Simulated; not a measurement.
# Dielectric response of GaP (110) films

How well do thin zincblende GaP (110) films screen a perpendicular field?

Calculated with an electronic-structure code; plane-wave DFT, PBE, built-in PAW, in the first sound run; inputs show where later runs differ.

**Measured values to reproduce.**

For GaP, zinc blende (literature value (Refs. 34, 36)), “Temperature dependence of the optical phonon reflection band in GaP” (2021, arxiv:2105.06662) quotes earlier work: static dielectric constant (static dielectric constant (paper prints symbol eps_inf but compares …) 11.147 [Literature value printed with the symbol eps_inf, but compared with the static constant …].

## 1. The starting structure

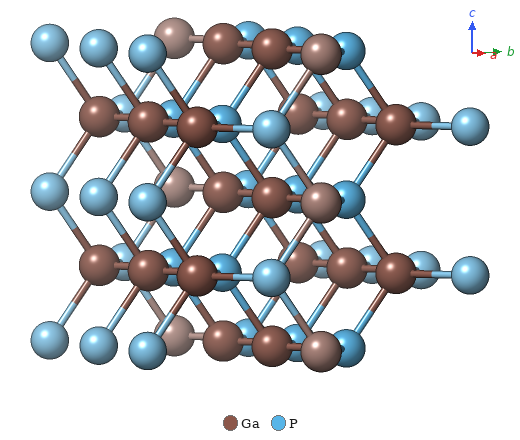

The cell as given, from the side, with the c axis up (gallium brown, phosphorus blue). 2×1×1 cells are drawn. Some periodic images of atoms are drawn too.

The cell holds 10 atoms: 5 Ga and 5 P. Cell: a = 3.854 Å, b = 5.450 Å, c = 25.707 Å, α = 90.0°, β = 90.0°, γ = 90.0°. It derives from GaP (zincblende GaP). Vacuum lies along c.

## 2. Relaxing the film, 10 atoms, units 5

The structure is relaxed first, because levels and dipoles at a surface follow the positions of the outer atoms.

File input.yaml:

```yaml
crystal:
  lattice:
    - [3.85373196, 0.0, 0.0]
    - [0.0, 5.45, 0.0]
    - [0.0, 0.0, 25.7074639149]
  atoms:
    - { symbol: Ga, position: [0.5, 0.5, 0.3500928769] }
    - { symbol: P, position: [0.0, 0.75, 0.3500928769] }
    - { symbol: Ga, position: [0.0, 0.0, 0.4250464385] }
    - { symbol: P, position: [0.5, 0.25, 0.4250464385] }
    - { symbol: Ga, position: [0.5, 0.5, 0.5] }
    - { symbol: P, position: [0.0, 0.75, 0.5] }
    - { symbol: Ga, position: [0.0, 0.0, 0.5749535615] }
    - { symbol: P, position: [0.5, 0.25, 0.5749535615] }
    - { symbol: Ga, position: [0.5, 0.5, 0.6499071231] }
    - { symbol: P, position: [0.0, 0.75, 0.6499071231] }
kpoints:
  mp_grid: { grid: [8, 6, 1] }
hamiltonian:
  xc: pbe
scf:
  occupations: { method: fixed }
  convergence: { dr2_threshold: 1.0e-09 }
efield:
  axis: 3
  dipole_correction: true
  ramp_position: 0.97
  ramp_width: 0.06
relax:
  f_tol: 0.003
  max_steps: 100
output:
  write_potential: true
  write_density: true
  volumetric_format: npy
```

Launch:

```sh
$ dft run input.yaml --threads 4 --pin off --max-ram 8192MiB --backend cpu --events-out ev --progress --plain --runs-dir out
```

Numbers of over 12 decimals in the logs are rounded to 6 here.

What it wrote:

```text
Engine: dft, aarch64-unknown-linux-gnu
Pseudopotentials: kind: paw
Pseudopotential: Ga, paw, valence charge 13, recommended cutoff 420 eV (normal), Ga.paw
Pseudopotential: P, paw, valence charge 5, recommended cutoff 420 eV (normal), P.paw
Functional definition: PBE
  parameter kappa = 0.804
  parameter beta = 0.066725
  exchange = pbe_x(kappa = kappa, mu = beta*pi^2/3)
  correlation = pbe_c(beta = beta)
Crystal: 10 atoms, lattice volume = 539.930 Å³
Basis set: ecut = 420 eV, 10575 PW (Γ), exchange–correlation on 54×80×360 points (8 copies of the dense FFT grid, shifted against one another)
Bands: 55, of which v1, the nominal top of the filled ones, is band 45 counted from 1 (44 counted from 0)
Symmetry: 2 space group operations
k-points: 20 of 48 (time reversal used)
Non-local potential: Ga, projectors of the file, l = 0: 2, l = 1: 2, l = 2: 3, l = 3: 1
Non-local potential: P, projectors of the file, l = 0: 2, l = 1: 2, l = 2: 2
PAW form: soft (Blöchl's): semilocal exchange-correlation on the pseudo side does not see the compensation charge
PAW one-centre angular grid: Ga, 590 points (default); XC on 64 Gauss nodes
PAW one-centre angular grid: P, 110 points (default); XC on 64 Gauss nodes
Initial density: superposition of atomic densities (neutral atoms: chi_scale 0, normalization atom), corrected by the library's trained network
Initial wavefunctions: pseudopotential atomic-orbital guess
Functional: x = pbe(κ = 0.804, μ = 0.219515), c = pbe(β = 0.066725)
SCF iter   1: F=—  HF=-22694.395928 eV  |F-HF|=—  |Δ(HF+E_count)|=         —  Δρ=2.23e-3  dr2=6.14e-2  ethr=1.77e-3  p=0.000 e·Å  D=9.01e-15 V/Å  ΔV_dip=-0.00 eV  dr2_dipole=2.41e-8  V_vac-E_F(+/−)=4.91/4.91 eV  ⟨swp⟩=6.0  Hψ=4383  notcnv=0  defer=160
efield: sawtooth ramp at fractional position 0.9700 (set: `efield.ramp_position`, or a place that a band, a saddle search or an elastic batch's reference lends), width 0.0600; the density the first Hamiltonian is built on has a dipole p = 0.000 e·Å; the dipole correction subtracts the counter field D = 9.01e-15 V/Å, which shifts the + side's vacuum level by -0.00 eV against the − side's; the planar-averaged density in the ramp window peaks in size at 1.1e-6 e/Å³
preconditioner: auto → Resta (q_TF=auto, 2.024 Å⁻¹)  ε∞=2.3  [insulator: Δε(μ)=0.282 eV  Ē_g=13.468 eV  n_scr=72 (ndim 8)  ℏωp=15.2 eV  f_vac=0.569  ε∞_Penn≈2.3  vacuum switching on, ρ_ref=1.3e-2 e/Å³]
SCF iter   2: F=—  HF=-22694.379825 eV  |F-HF|=—  |Δ(HF+E_count)|=   1.61e-2  Δρ=1.02e-3  dr2=1.22e-2  ethr=6.83e-5  p=0.000 e·Å  D=3.09e-5 V/Å  ΔV_dip=-0.00 eV  dr2_dipole=2.73e-7  V_vac-E_F(+/−)=4.91/4.91 eV  ⟨swp⟩=3.1  Hψ=2200  notcnv=0  defer=160  κ⁻¹=1.0e0(r=1)
density mixer auto → broyden: gapped, with many states about μ (density of states about μ 0.50 of a free-electron gas's, 72 screened modes)
SCF iter   3: F=—  HF=-22694.379213 eV  |F-HF|=—  |Δ(HF+E_count)|=   6.11e-4  Δρ=5.12e-4  dr2=3.17e-3  ethr=1.36e-5  p=-0.000 e·Å  D=-5.39e-5 V/Å  ΔV_dip=0.00 eV  dr2_dipole=1.16e-6  V_vac-E_F(+/−)=4.89/4.89 eV  ⟨swp⟩=4.2  Hψ=2085  notcnv=0  defer=160  κ⁻¹=1.2e-1(r=2)
SCF iter   4: F=—  HF=-22694.379552 eV  |F-HF|=—  |Δ(HF+E_count)|=   3.39e-4  Δρ=2.55e-4  dr2=4.54e-4  ethr=3.53e-6  p=0.000 e·Å  D=1.21e-4 V/Å  ΔV_dip=-0.00 eV  dr2_dipole=5.40e-6  V_vac-E_F(+/−)=4.91/4.91 eV  ⟨swp⟩=2.2  Hψ=1250  notcnv=0  defer=160  κ⁻¹=1.2e-2(r=3)
SCF iter   5: F=—  HF=-22694.379826 eV  |F-HF|=—  |Δ(HF+E_count)|=   2.74e-4  Δρ=8.59e-5  dr2=1.46e-4  ethr=5.05e-7  p=-0.001 e·Å  D=-3.94e-4 V/Å  ΔV_dip=0.01 eV  dr2_dipole=5.82e-5  V_vac-E_F(+/−)=4.91/4.90 eV  ⟨swp⟩=2.6  Hψ=2065  notcnv=0  defer=160  κ⁻¹=4.8e-3(r=4)
SCF iter   6: F=—  HF=-22694.379839 eV  |F-HF|=—  |Δ(HF+E_count)|=   1.34e-5  Δρ=5.82e-5  dr2=8.18e-5  ethr=1.62e-7  p=0.001 e·Å  D=3.07e-4 V/Å  ΔV_dip=-0.01 eV  dr2_dipole=3.51e-5  V_vac-E_F(+/−)=4.90/4.91 eV  ⟨swp⟩=2.0  Hψ=1173  notcnv=0  defer=160  κ⁻¹=8.0e-4(r=5)
SCF iter   7: F=—  HF=-22694.379845 eV  |F-HF|=—  |Δ(HF+E_count)|=   5.65e-6  Δρ=2.38e-5  dr2=2.85e-6  ethr=9.08e-8  p=-0.000 e·Å  D=-1.51e-5 V/Å  ΔV_dip=0.00 eV  dr2_dipole=8.21e-8  V_vac-E_F(+/−)=4.91/4.91 eV  ⟨swp⟩=2.0  Hψ=1117  notcnv=0  defer=160  κ⁻¹=7.5e-5(r=6)
SCF iter   8: F=—  HF=-22694.379738 eV  |F-HF|=—  |Δ(HF+E_count)|=   1.07e-4  Δρ=7.51e-6  dr2=2.37e-7  ethr=3.17e-9  p=-0.000 e·Å  D=-2.68e-8 V/Å  ΔV_dip=0.00 eV  dr2_dipole=4.61e-12  V_vac-E_F(+/−)=4.91/4.91 eV  ⟨swp⟩=2.0  Hψ=1924  notcnv=0  defer=160  κ⁻¹=5.4e-6(r=7)
SCF iter   9: F=—  HF=-22694.379738 eV  |F-HF|=—  |Δ(HF+E_count)|=   3.86e-7  Δρ=2.83e-6  dr2=3.25e-8  ethr=2.64e-10  p=-0.000 e·Å  D=-2.64e-7 V/Å  ΔV_dip=0.00 eV  dr2_dipole=2.18e-11  V_vac-E_F(+/−)=4.91/4.91 eV  ⟨swp⟩=2.0  Hψ=1896  notcnv=0  defer=160  κ⁻¹=7.8e-7(r=8)
SCF iter  10: F=—  HF=-22694.379738 eV  |F-HF|=—  |Δ(HF+E_count)|=   5.94e-8  Δρ=6.57e-7  dr2=2.02e-9  ethr=3.61e-11  p=0.000 e·Å  D=1.75e-7 V/Å  ΔV_dip=-0.00 eV  dr2_dipole=1.12e-11  V_vac-E_F(+/−)=4.91/4.91 eV  ⟨swp⟩=2.0  Hψ=1832  notcnv=0  defer=160  κ⁻¹=2.9e-7(r=8)
SCF iter  11: F=-22694.379738 eV  HF=-22694.379738 eV  |F-HF|=7.20e-10  |Δ(HF+E_count)|=   4.07e-9  Δρ=2.94e-7  dr2=3.91e-10  ethr=1.11e-12  p=-0.000 e·Å  D=-6.03e-8 V/Å  ΔV_dip=0.00 eV  dr2_dipole=3.77e-13  V_vac-E_F(+/−)=4.91/4.91 eV  ⟨swp⟩=9.0  Hψ=7048  notcnv=0
SCF 1 converged in 11 iterations: F = -22694.379738 eV  dr2 = 3.91e-10
  greatest PAW one-centre occupation: 0.995 electrons in one spin orbital (limit 2), on the Ga atom at site 8 (counted from 0), in its partial waves of l = 2
relax step   1: F+E_penalty+E_count = -22694.37973844 eV  Δ(F+E_penalty+E_count) = +0.000e0 eV  max|allowed force component| = 1.529e0 eV/Å  Δτ_max = 0.0000 Å  (11 SCF iters, accepted)
Initial density: handed on by an earlier stage of this run
Initial wavefunctions: those handed on with the density
iter 1 solved again at ethr=1.43e-4 eV; its pass at ethr=3.10e-3 eV (dr2=1.29e-1 eV) is discarded
SCF iter   1: F=—  HF=-22695.436134 eV  |F-HF|=—  |Δ(HF+E_count)|=         —  Δρ=6.76e-3  dr2=1.28e-1  ethr=1.43e-4  p=-0.000 e·Å  D=-6.03e-8 V/Å  ΔV_dip=0.00 eV  dr2_dipole=3.57e-12  V_vac-E_F(+/−)=5.04/5.04 eV  ⟨swp⟩=1.1  Hψ=4168  notcnv=0  defer=160
[...]
relax step   4: F+E_penalty+E_count = -22695.76325493 eV  Δ(F+E_penalty+E_count) = -6.712e-3 eV  max|allowed force component| = 2.941e-1 eV/Å  Δτ_max = 0.0866 Å  (10 SCF iters, accepted)
[...]
relax step   5: F+E_penalty+E_count = -22695.78273473 eV  Δ(F+E_penalty+E_count) = -1.948e-2 eV  max|allowed force component| = 2.176e-2 eV/Å  Δτ_max = 0.0597 Å  (10 SCF iters, accepted)
SCF iter   1: F=—  HF=-22695.783038 eV  |F-HF|=—  |Δ(HF+E_count)|=         —  Δρ=1.37e-4  dr2=7.68e-5  ethr=6.21e-7  p=0.000 e·Å  D=5.63e-8 V/Å  ΔV_dip=-0.00 eV  dr2_dipole=2.82e-13  V_vac-E_F(+/−)=5.26/5.26 eV  ⟨swp⟩=3.9  Hψ=2743  notcnv=0  defer=160
efield: sawtooth ramp at fractional position 0.9700 (set: `efield.ramp_position`, or a place that a band, a saddle search or an elastic batch's reference lends), width 0.0600; the density the first Hamiltonian is built on has a dipole p = 0.000 e·Å; the dipole correction subtracts the counter field D = 5.63e-8 V/Å, which shifts the + side's vacuum level by -0.00 eV against the − side's; the planar-averaged density in the ramp window peaks in size at 6.5e-7 e/Å³
preconditioner: auto → Resta (q_TF=auto, 2.024 Å⁻¹)  ε∞=2.3  [insulator: Δε(μ)=0.973 eV  Ē_g=13.507 eV  n_scr=72 (ndim 8)  ℏωp=15.2 eV  f_vac=0.576  ε∞_Penn≈2.3  vacuum switching on, ρ_ref=1.3e-2 e/Å³]
SCF iter   2: F=—  HF=-22695.783032 eV  |F-HF|=—  |Δ(HF+E_count)|=   6.35e-6  Δρ=6.97e-5  dr2=2.06e-5  ethr=8.53e-8  p=-0.000 e·Å  D=-4.75e-8 V/Å  ΔV_dip=0.00 eV  dr2_dipole=4.87e-13  V_vac-E_F(+/−)=5.25/5.25 eV  ⟨swp⟩=2.0  Hψ=1420  notcnv=0  defer=160  κ⁻¹=1.0e0(r=1)
density mixer auto → broyden: gapped, where msr1 would fit the directions that read negative (density of states about μ 0.07 of a free-electron gas's, 72 screened modes)
SCF iter   3: F=—  HF=-22695.783031 eV  |F-HF|=—  |Δ(HF+E_count)|=   9.59e-7  Δρ=3.72e-5  dr2=6.24e-6  ethr=2.29e-8  p=0.000 e·Å  D=6.96e-8 V/Å  ΔV_dip=-0.00 eV  dr2_dipole=1.49e-12  V_vac-E_F(+/−)=5.26/5.26 eV  ⟨swp⟩=2.0  Hψ=1272  notcnv=0  defer=146  κ⁻¹=1.6e-1(r=2)
SCF iter   4: F=—  HF=-22695.782917 eV  |F-HF|=—  |Δ(HF+E_count)|=   1.14e-4  Δρ=1.00e-5  dr2=4.51e-7  ethr=6.93e-9  p=-0.000 e·Å  D=-1.45e-7 V/Å  ΔV_dip=0.00 eV  dr2_dipole=4.42e-12  V_vac-E_F(+/−)=5.26/5.26 eV  ⟨swp⟩=2.0  Hψ=1272  notcnv=0  defer=147  κ⁻¹=9.2e-3(r=3)
SCF iter   5: F=—  HF=-22695.782917 eV  |F-HF|=—  |Δ(HF+E_count)|=   6.12e-8  Δρ=2.24e-6  dr2=3.51e-8  ethr=5.01e-10  p=0.000 e·Å  D=3.59e-7 V/Å  ΔV_dip=-0.00 eV  dr2_dipole=2.16e-11  V_vac-E_F(+/−)=5.26/5.26 eV  ⟨swp⟩=2.8  Hψ=1715  notcnv=0  defer=147  κ⁻¹=5.7e-4(r=4)
SCF iter   6: F=—  HF=-22695.782917 eV  |F-HF|=—  |Δ(HF+E_count)|=   8.35e-9  Δρ=8.91e-7  dr2=3.36e-9  ethr=3.90e-11  p=-0.000 e·Å  D=-7.96e-7 V/Å  ΔV_dip=0.00 eV  dr2_dipole=9.82e-11  V_vac-E_F(+/−)=5.26/5.26 eV  ⟨swp⟩=2.5  Hψ=1925  notcnv=0  defer=147  κ⁻¹=5.9e-5(r=5)
SCF iter   7: F=—  HF=-22695.782917 eV  |F-HF|=—  |Δ(HF+E_count)|=   2.19e-9  Δρ=3.21e-7  dr2=1.02e-9  ethr=1.11e-12  p=0.000 e·Å  D=1.25e-6 V/Å  ΔV_dip=-0.00 eV  dr2_dipole=2.50e-10  V_vac-E_F(+/−)=5.26/5.26 eV  ⟨swp⟩=8.6  Hψ=6958  notcnv=0  κ⁻¹=2.6e-5(r=6)
SCF iter   8: F=-22695.782917 eV  HF=-22695.782917 eV  |F-HF|=1.20e-10  |Δ(HF+E_count)|=  3.02e-10  Δρ=1.46e-7  dr2=2.01e-10  ethr=1.11e-12  p=-0.000 e·Å  D=-6.13e-7 V/Å  ΔV_dip=0.00 eV  dr2_dipole=5.71e-11  V_vac-E_F(+/−)=5.26/5.26 eV  ⟨swp⟩=7.8  Hψ=5847  notcnv=0
SCF 6 converged in 8 iterations: F = -22695.782917 eV  dr2 = 2.01e-10
relax step   6: F+E_penalty+E_count = -22695.78291685 eV  Δ(F+E_penalty+E_count) = -1.821e-4 eV  max|allowed force component| = 1.710e-3 eV/Å  Δτ_max = 0.0035 Å  (8 SCF iters, accepted)
NSCF: frozen V_eff on 20 k-points
the band table was solved once a step of the walk had ended and its energy, with any forces and stress, was formed, with the checks that follow a solve (6088 applications of the Hamiltonian). They found nothing against the state; the energy, forces and stress were not computed again (output.eigenvalues in the input reference)
WARN: The output density's exchange-correlation potential varies sharply where the density is thin. Do not read a vacuum level from v_tot or v_xc, or from such a field of the output density. On a cell that repeats whose density bears no net charge and no dipole along the vacuum's axis use v_es (v_loc + v_h of the components); under efield.dipole_correction with no amplitude use v_es + v_field, which holds any externa [...]
SCF converged after 8 iterations
Stability not checked: this state was not tested for a lower state beside it, because the mixer in use, unlike msr1, does not test its closes by its own steps (another_mixer; see scf.mixing.algorithm and scf.lower_state_search)
Free energy (F): -22695.782917 eV
Harris-Foulkes:  -22695.782917 eV  (|F-HF|=1.20e-10)
Internal energy: -22695.782917 eV  (E = F + TS)
E sigma→0 (E₀):  -22695.782917 eV
Fermi energy:    -0.635778 eV
Dipole field:    D = 0.000006 V/Å  (p = 0.000017 e·Å, saw-weighted, corrected)
Work function:   Φ+ = 5.2568 eV   Φ− = 5.2569 eV
Levels:          The Fermi level and band energies are counted from a zero that moves with the ramp; work functions are not
--- Per-component energies (eV) ---
  E_band       = -974.461213
  E_kinetic    = 922.949399
  E_local      = -71998.554192  (includes V_loc(G=0)·N_el)
  E_nonlocal   = 2292.440402
  E_hartree    = 35244.503485
  E_xc         = -649.580002
  E_vxc        = -588.975678  (∫ρ·V_xc dr)
  E_paw        = -12789.573152  (= ΣΔE_a)
  E_vpaw       = -2091.328000  (= ΣTr[D̂ρ^β])
  E_aug_tail   = -0.000521  (compensation charges beyond the density's cutoff)
  E_efield     = 0.000000  (sawtooth field / dipole correction)
  E_vefield    = 0.000000  (∫n·V_field dr)
  E_ewald      = 24282.031664
  E_smearing   = -0.000000  (= −TS)
  E_closure    = -0.000000  (closes the sum)
  Σ components = -22695.782917   (vs F -22695.782917, Δ=0.00e0)
--- Forces (eV/Å), atoms counted from 1 ---
  atom   1  Ga     0.00000000     0.00029909    -0.00026936
  atom   2  P      0.00000000     0.00126697     0.00018981
  atom   3  Ga     0.00000000    -0.00171060    -0.00117187
  atom   4  P      0.00000000    -0.00012102    -0.00071621
  atom   5  Ga     0.00000000     0.00032767     0.00000369
  atom   6  P      0.00000000     0.00019276    -0.00000565
  atom   7  Ga     0.00000000    -0.00170912     0.00117862
  atom   8  P      0.00000000    -0.00012229     0.00070755
  atom   9  Ga     0.00000000     0.00030284     0.00027145
  atom  10  P      0.00000000     0.00126833    -0.00019272
  max |Σ_I F_I| component: 5.38e-6 eV/Å
--- Band table (eV; the first three rows and the last of 20) ---
  k-point 0: bands = [... 41 lower, -1.2160, -1.0970, -0.9804, -0.6358, 1.0551, 1.2034, 1.6036, 1.7605, ... 6 higher]
  k-point 1: bands = [... 41 lower, -1.3472, -1.0923, -1.0801, -0.8847, 1.1003, 1.5016, 1.6075, 1.8390, ... 6 higher]
  k-point 2: bands = [... 41 lower, -1.4377, -1.3972, -1.3871, -1.1347, 0.9676, 1.3318, 1.7501, 1.7793, ... 6 higher]
  k-point 19: bands = [... 41 lower, -2.4253, -2.0901, -1.4048, -1.3026, 0.6132, 1.7278, 1.9489, 2.5858, ... 6 higher]
--- Relaxed structure (6 steps of the walk, 6 accepted, 0 SCFs on fresh bases) ---
  F+E_penalty+E_count = -22695.78291685 eV   max|allowed force component| = 1.710e-3 eV/Å
  atoms:
    - { symbol: Ga, position: [0.500000, 0.550189, 0.363590] }
    - { symbol: P, position: [0.0, 0.761957, 0.339338] }
    - { symbol: Ga, position: [0.0, -0.024775, 0.421071] }
    - { symbol: P, position: [0.500000, 0.228946, 0.424052] }
    - { symbol: Ga, position: [0.500000, 0.480834, 0.500000] }
    - { symbol: P, position: [0.0, 0.736531, 0.500000] }
    - { symbol: Ga, position: [0.0, -0.024775, 0.578929] }
    - { symbol: P, position: [0.500000, 0.228946, 0.575948] }
    - { symbol: Ga, position: [0.500000, 0.550189, 0.636410] }
    - { symbol: P, position: [0.0, 0.761957, 0.660662] }
```

Wall time 83 s (4 threads of Arm Neoverse V2, shared host); peak memory 1.2 GiB.

The steps of the relaxation:

```
step  energy less that of the first step (eV)  largest force component (eV/Å)
   1                                   0.0000                          1.5293
   2                                  -1.0365                          0.8485
   3                                  -1.3768                          0.3232
   4                                  -1.3835                          0.2941
   5                                  -1.4030                          0.0218
   6                                  -1.4032                          0.0017
```

Forces are held to the 2 operations that the run works with; a distortion that breaks them can't arise in this run.

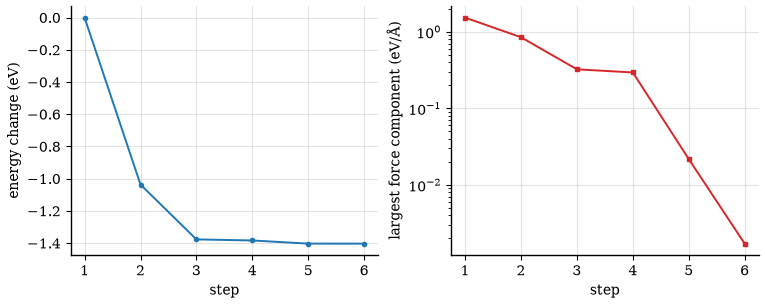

Energy and largest force along the relaxation.

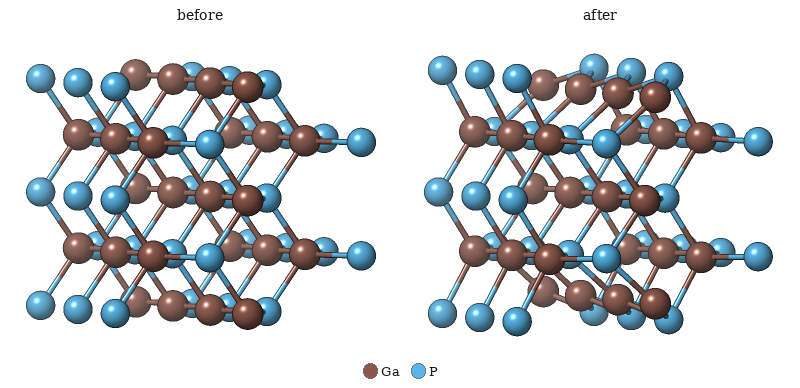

Before and after, at one scale.

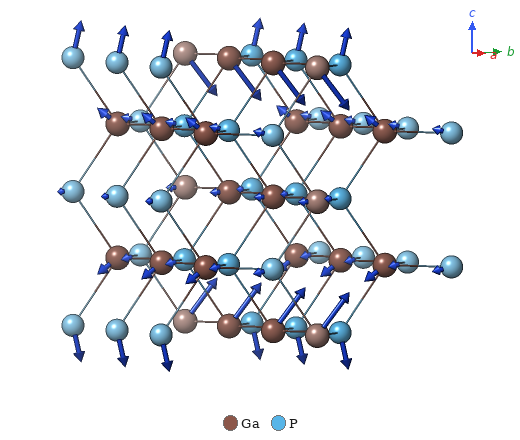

Displacements in the relaxation, exaggerated; the longest in the cell stands for 0.44 Å. 2×1×1 cells are drawn. Some periodic images of atoms are drawn too.

The atoms that moved most (Å):

```
atom     dx      dy      dz  length
 Ga1  0.000   0.274   0.347   0.442
 Ga9  0.000   0.274  -0.347   0.442
  P2  0.000   0.065  -0.276   0.284
 P10  0.000   0.065   0.276   0.284
 Ga7  0.000  -0.135   0.102   0.169
 Ga3  0.000  -0.135  -0.102   0.169
  P8  0.000  -0.115   0.026   0.118
  P4  0.000  -0.115  -0.026   0.118
```

This step gave:

- gap on the k-mesh: 0.9722 eV
- dipole along the normal: 1.66e-5 e·Å
- ionisation energy, upper face: 5.257 eV
- electron affinity, upper face: 4.285 eV

Running mean over 1.927 Å of the planar mean; the ramp of the sawtooth is left out. Electron's electrostatic potential energy less the highest filled level against z:

```
z (Å)  electron's electrostatic potential energy less the highest filled level (eV)
    4                                                                          5.26
    6                                                                          5.23
    8                                                                         0.835
   10                                                                         -3.75
   12                                                                         -3.30
   14                                                                         -3.35
   16                                                                         -3.50
   18                                                                          2.41
   20                                                                          5.24
   22                                                                          5.26
```

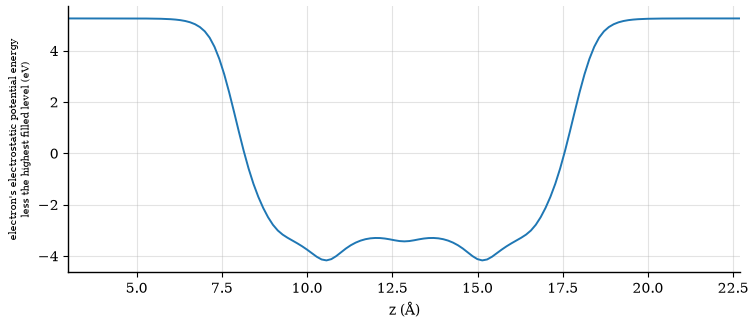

Electron's electrostatic potential energy less the highest filled level, plotted against z.

The relaxation took 6 steps and lowered the energy by 1.4 eV; the largest force on the free atoms ends at 0.0017 eV/Å.

The gap is 0.97 eV, with the valence edge 5.26 eV and the conduction edge 4.28 eV under the upper vacuum level.

(Continued in part 2 of 5.)

[Logs are printed without paths, hosts, clocks, repeated set-up lines and the standing remarks that a program may print on its own settings, such as how far it seeks lower states.]

[Hosts, paths, dates, database ids (printed as entryN), source tags and the programs' standing remarks are cut or masked in the printed files.]

[Maps of the electrostatic potential energy from the program leave out the sawtooth potential of an applied field or a dipole correction, so their vacuum need not be flat; planar profiles and work functions include it.]
